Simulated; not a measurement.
**EuCo₂P₂: geometry relaxation (part 1 of 2)**

The run: geometry relaxation of EuCo₂P₂ (I4/mmm, 5 atoms in the cell). Method and program: DFT PBE+U, scalar-relativistic, plane waves, PAW, Ueff = 6 eV on Eu f, spin-polarised.

The structure derives from a Materials Project entry. Figures and captions count atoms from 1; the log counts them from 0 in places.

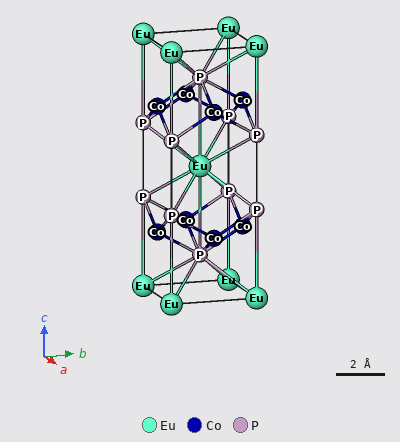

*The input geometry (ball-and-stick view of the cell 2 times as large as that of the calculation, set on its symmetry axes, seen slightly off an axis).*

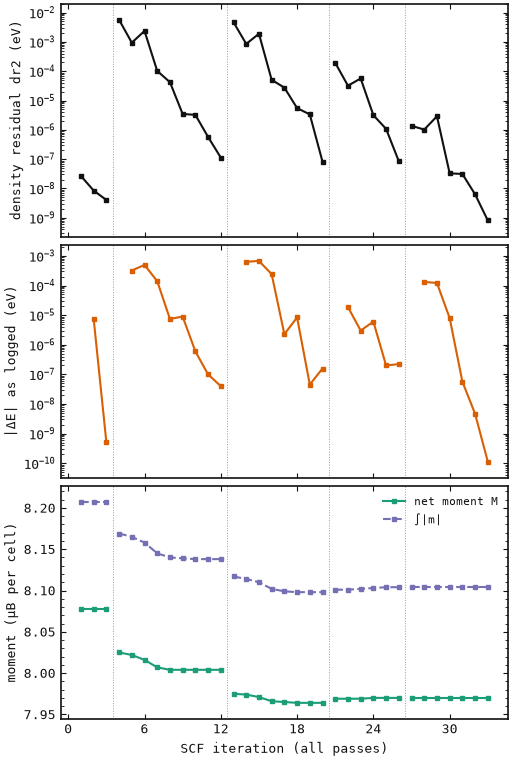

*Convergence of the self-consistent field: density residual dr2, size of the energy change and magnetic moment against the SCF iteration. The dotted lines part the SCF passes of the relaxation: geometry steps, rejected trials and re-solves on a re-selected basis.*

The 5 passes take 3 to 9 iterations each, 33 in all. The net moment goes from 8.1 to 8.0 μB per cell.

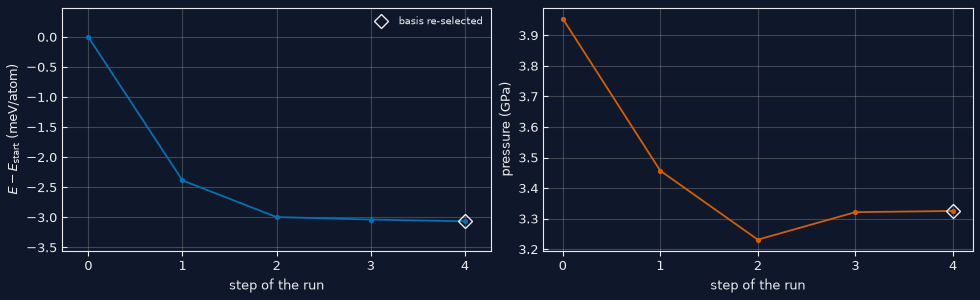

*Progress of the relaxation, step by step (the first geometry is step 0 here and step 1 in the log).*

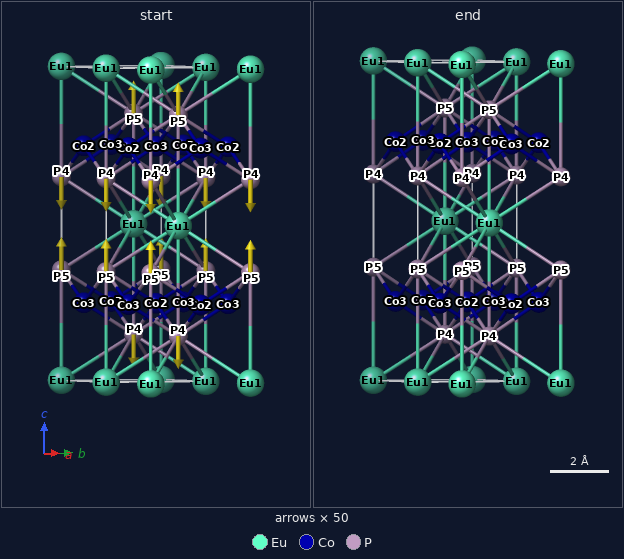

*Before (left) and after (right) the relaxation, at one scale (ball-and-stick view of the cell 2 times as large as that of the calculation, set on its symmetry axes, repeated 2 × 1 × 1, seen at an oblique angle). The yellow arrows give the displacements (without the part carried along by the change of the cell), magnified 50 times.*

The largest moves relative to the cell, 0.023 Å, are those of P4 and P5. Eu and Co stay in place. The drawn cell changes at constant volume: a = b 3.782 → 3.749 Å (−0.9 %), c 10.870 → 11.058 Å (+1.7 %). Among the contacts that change: Eu1–P4 3.827 → 3.916 Å, Co2–P4 2.192 → 2.200 Å. Among the angles that change: P4–Co3–P4 119.2° → 116.9°. The space group stays I4/mmm (No. 139). Over 3 geometry steps the energy falls by 3.0 meV per atom. Largest force component: 0.34 eV/Å at the start, 0.0059 eV/Å at the end. Pressure: 3.95 GPa at the start and 3.33 GPa at the end. A last SCF at the same geometry on a re-selected plane-wave basis shifts the energy by next to nothing (0.0 meV per atom). (Atoms are counted from 1 in the order of the input.)

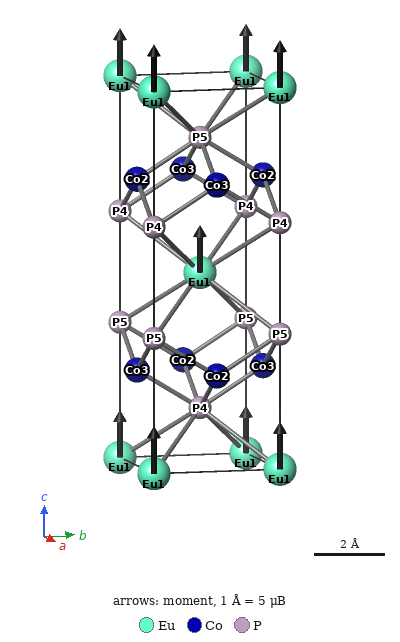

*Magnetic moments of the sites as black arrows (ball-and-stick view of the cell 2 times as large as that of the calculation, set on its symmetry axes, seen slightly off an axis; atoms are numbered from 1 in the order of the input); small moments hardly show. The run is collinear, so the axis drawn is arbitrary.*

Site moments: Eu1 (6.90 μB); Co2, Co3 (0.42 μB). They are counted near the atoms and needn't add up to the moment of the cell.

These pictures come from the run below.

The input
```yaml
crystal:
  lattice:
    - [-1.8907567861, 1.8907567861, 5.4349555715]
    - [1.8907567861, -1.8907567861, 5.4349555715]
    - [1.8907567861, 1.8907567861, -5.4349555715]
  atoms:
    - { symbol: Eu, position: [0.0, 0.0, 0.0], spin: 7.59 }
    - { symbol: Co, position: [0.75, 0.25, 0.5], spin: 0.52 }
    - { symbol: Co, position: [0.25, 0.75, 0.5], spin: 0.52 }
    - { symbol: P, position: [0.64789882, 0.64789882, 0.0] }
    - { symbol: P, position: [0.35210118, 0.35210118, 0.0] }
basis:
  ecutwfc: 420
  ecutrho_ratio: 4
kpoints:
  mp_grid: { grid: [8, 8, 8] }
hamiltonian:
  xc: pbe
  hubbard: { sites: [{ species: Eu, l: f, u_eff: 6.0 }] }
  pseudopotentials: { kind: paw, frozen_core: stored }
scf:
  occupations: { method: gaussian, width: 0.05 }
  lower_state_search: "off"
output:
  forces: true
  stress: true
  eigenvalues: true
  populations: true
magnetization:
  spin_polarized: true
relax:
  f_tol: 0.04
  max_steps: 40
  cell: { stress_tol: 0.4, fix: [volume] }
checkpoint:
  read: start.run
  write: ck
  compress: false
  write_wavefunctions: false
  write_every: 100000
```

Command:
```bash
dft run input.yaml --threads 4 --pin off --max-ram 10240MiB --backend cpu --events-out ev --progress --plain --runs-dir out
```

Output
```
Warning: checkpoint.read: spin seed differs: saved 982ab4c6a797…, current 965f11fc311c…; the loaded state replaces the seed-built initial guess (but the starting_ns of a DFT+U solve that opens without the state's occupation matrices), so the run may converge into the producing seed's basin, or, where the symmetry group that follows from this deck's starting moments and starting_ns does not hold the saved magnetisation, lose that magnetisation at its first build. Where atoms have moved since the state was saved, this difference can also decide whether moments are moved with them. A self-consistent run of this deck without the state starts from its starting moments and, under a DFT+U term, its starting_ns
basis.fft_grid_basis auto: the FFT boxes are laid along the combinations [[1, 0, 1], [0, 1, 1], [0, 0, 1]] of the cell's own vectors, 3.782, 3.782 and 6.057 Å long. The dense box has 27×27×45 points. Along the cell's own vectors, as sized, it would have 45×45×45, 2.78 times as many. Of the 16 symmetry operations that the crystal satisfies within crystal.symmetry.tolerance (time reversal apart; of a slab, those that keep its plane) the dense box along the cell's own vectors carries 16, and the one as laid loses 12 of those. basis.fft_grid_basis: typed keeps the cell's own vectors: state it where this run's energies or levels are differenced outside the engine with another run's, or held beside a run that keeps those vectors.
Eu: projections on atomic orbitals take those of the free atom [Kr 4d10] 4f7 5s2 5p6 5d0 6s2, of charge +0.00 (hamiltonian.pseudopotentials.projection_atoms); the dataset's partial waves leave at most 1.0e-3 of an orbital's norm unspanned inside its sphere
Co: projections on atomic orbitals take those of the free atom [Ne] 3s2 3p6 3d7 4s2, of charge +0.00 (hamiltonian.pseudopotentials.projection_atoms); the dataset's partial waves leave at most 1.4e-6 of an orbital's norm unspanned inside its sphere
P: projections on atomic orbitals take those of the free atom [Ne] 3s2 3p3, of charge +0.00 (hamiltonian.pseudopotentials.projection_atoms); the dataset's partial waves leave at most 1.0e-7 of an orbital's norm unspanned inside its sphere
Engine: dft, x86_64-unknown-linux-gnu
Pseudopotentials: kind: paw
Pseudopotential: Eu, paw, valence charge 17, recommended cutoff 420 eV (normal), Eu.paw
Pseudopotential: Co, paw, valence charge 17, recommended cutoff 420 eV (normal), Co.paw
Pseudopotential: P, paw, valence charge 5, recommended cutoff 420 eV (normal), P.paw
Functional definition: PBE
  parameter kappa = 0.804
  parameter beta = 0.06672455060314922
  exchange = pbe_x(kappa = kappa, mu = beta*pi^2/3)
  correlation = pbe_c(beta = beta)
Crystal: 5 atoms, lattice volume = 77.719 Å³
Basis set: ecut = 420 eV, 1503 PW (Γ), FFT grids on a1+a3, a2+a3, a3, exchange–correlation on 54×54×90 points (8 copies of the dense FFT grid, shifted against one another)
Bands: 42, of which v1, the nominal top of the filled ones, is band 31 counted from 1 (30 counted from 0)
Symmetry: 16 space group operations
Space group: I4/mmm (ITA 139), of the structure as read, at distance tolerance 4.3e-5 Å
Magnetic group: BNS 139.531 (UNI 1191), of the structure as read, at distance tolerance 4.3e-5 Å
k-points: 59 of 512
Non-local potential: Eu, projectors of the file, l = 0: 3, l = 1: 2, l = 2: 2, l = 3: 3
Non-local potential: Co, projectors of the file, l = 0: 3, l = 1: 2, l = 2: 3, l = 3: 1
Non-local potential: P, projectors of the file, l = 0: 2, l = 1: 2, l = 2: 2
PAW form: soft (Blöchl's): semilocal exchange-correlation on the pseudo side does not see the compensation charge
PAW one-centre angular grid: Eu, 590 points (default); XC on 64 Gauss nodes
PAW one-centre angular grid: Co, 590 points (default); XC on 64 Gauss nodes
PAW one-centre angular grid: P, 110 points (default); XC on 64 Gauss nodes
Initial density: read from a saved state, or passed on in memory by an earlier SCF of this step, an earlier step, the calling program or the single point that the run made first
Stability of the state it starts from, as read at its close in the collinear treatment: not read negative (Ritz values of 1 − χ₀K, real part plus size of imaginary part, from 0.54 to 0.54, by its mixing steps under the symmetry group of the SCF that read it); its run was given moments
Starting moments: Σ|m| = 8.63 μB on 3 of 5 sites; this step starts from the density that it was given
Initial wavefunctions: pseudopotential atomic-orbital guess
Functional: x = pbe(κ = 0.804, μ = 0.2195149727645171), c = pbe(β = 0.06672455060314922)
iter 1 solved again at ethr=3.11e-7 eV; its pass at ethr=3.10e-3 eV (dr2=1.90e-4 eV) is discarded
SCF iter   1: F=—  HF=-20534.248257 eV  |F-HF|=—  |Δ(HF+E_count)|=         —  Δρ=3.15e-6 (↑2.86e-6 ↓3.15e-6)  dr2=2.67e-8  dr2_m=9.52e-10  M=8.078 μB ∫|m|=8.207 μB  β_m=0.30  ethr=3.11e-7  ⟨swp⟩=3.6  Hψ=38068  notcnv=0
eigensolver tolerance schedule: the retry pair's looser diagonalisation over-reported the residual by 7115.05 of it (diagonalisation noise at 2.49 of the residual, at the tolerance the schedule requests for it); recorded, not acted on — ethr = c·dr2/N_el stays at c = 1.0e-1
preconditioner: auto → Kerker (q_TF=auto, 2.620 Å⁻¹)  [metal: Δε(μ)=0.009 eV  Ē_g=10.288 eV  σ=0.050 eV  W_gap=0.10  n_scr=32 (ndim 8)  ℏωp=27.6 eV  f_vac=0.000  D(μ)=3.50/eV (n_scr^D=32)]
spin=Collinear: Kerker preconditioning applied to the charge; magnetization (m = ρ↑ − ρ↓) channel mixes plain (no charge-response kernel on spin).
SCF iter   2: F=—  HF=-20534.248250 eV  |F-HF|=—  |Δ(HF+E_count)|=   7.54e-6  Δρ=2.53e-6 (↑2.53e-6 ↓1.49e-6)  dr2=8.51e-9  dr2_m=3.94e-10  M=8.078 μB ∫|m|=8.207 μB  β_m=0.27  ethr=4.37e-11  ⟨swp⟩=9.8  Hψ=25743  notcnv=0
SCF iter   3: F=-20534.248250 eV  HF=-20534.248250 eV  |F-HF|=1.95e-9  |Δ(HF+E_count)|=  5.17e-10  Δρ=1.06e-6 (↑1.06e-6 ↓7.88e-7)  dr2=4.05e-9  dr2_m=2.58e-10  M=8.078 μB ∫|m|=8.207 μB  ethr=1.39e-11  ⟨swp⟩=2.4  Hψ=13587  notcnv=0
SCF 1 converged in 3 iterations: F = -20534.248250 eV  dr2 = 4.05e-9
  greatest PAW one-centre occupation: 1.001 electrons in one spin orbital (limit 2), on the Co atom at site 2 (counted from 0), in its partial waves of l = 1
relax step   1: F+E_penalty+E_count = -20534.24824954 eV  Δ(F+E_penalty+E_count) = +0.000e0 eV  max|allowed force component| = 3.423e-1 eV/Å  Δτ_max = 0.0000 Å  P = +3.955 GPa  Ω = 77.719 Å³  fix = [volume]  reactions: volume +3.955 GPa  (3 SCF iters, dr2 threshold 1.00e-7 eV, accepted)
Basis set: ecut = 420 eV, 1535 PW (Γ), FFT grids on a1+a3, a2+a3, a3, exchange–correlation on 54×54×90 points (8 copies of the dense FFT grid, shifted against one another)
Initial density: handed on by an earlier stage of this run
Initial wavefunctions: those handed on with the density
iter 1 solved again at ethr=9.40e-6 eV; its pass at ethr=3.10e-3 eV (dr2=5.74e-3 eV) is discarded
SCF iter   1: F=—  HF=-20534.259220 eV  |F-HF|=—  |Δ(HF+E_count)|=         —  Δρ=3.22e-3 (↑3.22e-3 ↓1.88e-3)  dr2=5.67e-3  dr2_m=3.84e-3  M=8.025 μB ∫|m|=8.169 μB  β_m=0.30  ethr=9.40e-6  ⟨swp⟩=2.4  Hψ=29829  notcnv=0
preconditioner: auto → Kerker (q_TF=auto, 2.620 Å⁻¹)  [metal: Δε(μ)=0.009 eV  Ē_g=10.264 eV  σ=0.050 eV  W_gap=0.10  n_scr=24 (ndim 8)  ℏωp=27.6 eV  f_vac=0.000  D(μ)=3.04/eV (n_scr^D=32)]
spin=Collinear: Kerker preconditioning applied to the charge; magnetization (m = ρ↑ − ρ↓) channel mixes plain (no charge-response kernel on spin).
SCF iter   2: F=—  HF=-20534.259538 eV  |F-HF|=—  |Δ(HF+E_count)|=   3.19e-4  Δρ=2.14e-3 (↑1.50e-3 ↓2.14e-3)  dr2=9.40e-4  dr2_m=2.12e-3  M=8.022 μB ∫|m|=8.165 μB  β_m=0.44  ethr=9.30e-6  ⟨swp⟩=1.6  Hψ=5208  notcnv=0
SCF iter   3: F=—  HF=-20534.260037 eV  |F-HF|=—  |Δ(HF+E_count)|=   4.98e-4  Δρ=1.91e-3 (↑1.91e-3 ↓8.14e-4)  dr2=2.35e-3  dr2_m=1.15e-3  M=8.016 μB ∫|m|=8.158 μB  β_m=0.53  ethr=1.54e-6  ⟨swp⟩=2.1  Hψ=7636  notcnv=0
SCF iter   4: F=—  HF=-20534.260176 eV  |F-HF|=—  |Δ(HF+E_count)|=   1.40e-4  Δρ=4.98e-4 (↑2.28e-4 ↓4.98e-4)  dr2=1.02e-4  dr2_m=8.03e-5  M=8.007 μB ∫|m|=8.145 μB  β_m=0.69  ethr=1.54e-6  ⟨swp⟩=2.1  Hψ=8170  notcnv=0
SCF iter   5: F=—  HF=-20534.260184 eV  |F-HF|=—  |Δ(HF+E_count)|=   7.45e-6  Δρ=1.92e-4 (↑1.92e-4 ↓1.64e-4)  dr2=4.22e-5  dr2_m=1.16e-5  M=8.004 μB ∫|m|=8.140 μB  β_m=0.62  ethr=1.67e-7  ⟨swp⟩=2.0  Hψ=8865  notcnv=0
SCF iter   6: F=—  HF=-20534.260175 eV  |F-HF|=—  |Δ(HF+E_count)|=   8.95e-6  Δρ=4.78e-5 (↑4.78e-5 ↓3.82e-5)  dr2=3.48e-6  dr2_m=6.77e-7  M=8.004 μB ∫|m|=8.139 μB  β_m=0.71  ethr=6.92e-8  ⟨swp⟩=2.0  Hψ=7251  notcnv=0
SCF iter   7: F=—  HF=-20534.260176 eV  |F-HF|=—  |Δ(HF+E_count)|=   5.99e-7  Δρ=3.35e-5 (↑3.35e-5 ↓3.14e-5)  dr2=3.24e-6  dr2_m=1.02e-8  M=8.004 μB ∫|m|=8.138 μB  β_m=0.86  ethr=5.70e-9  ⟨swp⟩=2.2  Hψ=7588  notcnv=0
SCF iter   8: F=—  HF=-20534.260175 eV  |F-HF|=—  |Δ(HF+E_count)|=   9.98e-8  Δρ=1.48e-5 (↑1.18e-5 ↓1.48e-5)  dr2=5.71e-7  dr2_m=2.57e-9  M=8.004 μB ∫|m|=8.138 μB  β_m=0.76  ethr=5.31e-9  ⟨swp⟩=1.0  Hψ=4963  notcnv=0
SCF iter   9: F=-20534.260175 eV  HF=-20534.260175 eV  |F-HF|=8.21e-8  |Δ(HF+E_count)|=   4.01e-8  Δρ=9.45e-6 (↑9.45e-6 ↓5.97e-6)  dr2=1.13e-7  dr2_m=2.92e-9  M=8.004 μB ∫|m|=8.138 μB  ethr=8.20e-10  ⟨swp⟩=6.3  Hψ=20081  notcnv=0
SCF 2 converged in 9 iterations: F = -20534.260175 eV  dr2 = 1.13e-7
  greatest PAW one-centre occupation: 1.000 electrons in one spin orbital (limit 2), on the Co atom at site 2 (counted from 0), in its partial waves of l = 1
relax step   2: F+E_penalty+E_count = -20534.26017537 eV  Δ(F+E_penalty+E_count) = -1.193e-2 eV  max|allowed force component| = 1.305e-1 eV/Å  Δτ_max = 0.0145 Å  P = +3.457 GPa  Ω = 77.719 Å³  energy of the carried Pulay correction = +3.239e-17 eV  fix = [volume]  reactions: volume +3.457 GPa  (9 SCF iters, dr2 threshold 5.00e-7 eV, accepted)
iter 1 solved again at ethr=7.75e-6 eV; its pass at ethr=3.10e-3 eV (dr2=4.73e-3 eV) is discarded
```

Time and hardware: the PBE+U fixed-volume relaxation behind this (5 atoms in its input) took 1.8 min of wall time on 4 threads of AMD EPYC (Zen 3), with a peak memory of 0.85 GiB. The host was shared, so the time is rough. The program was a development build.
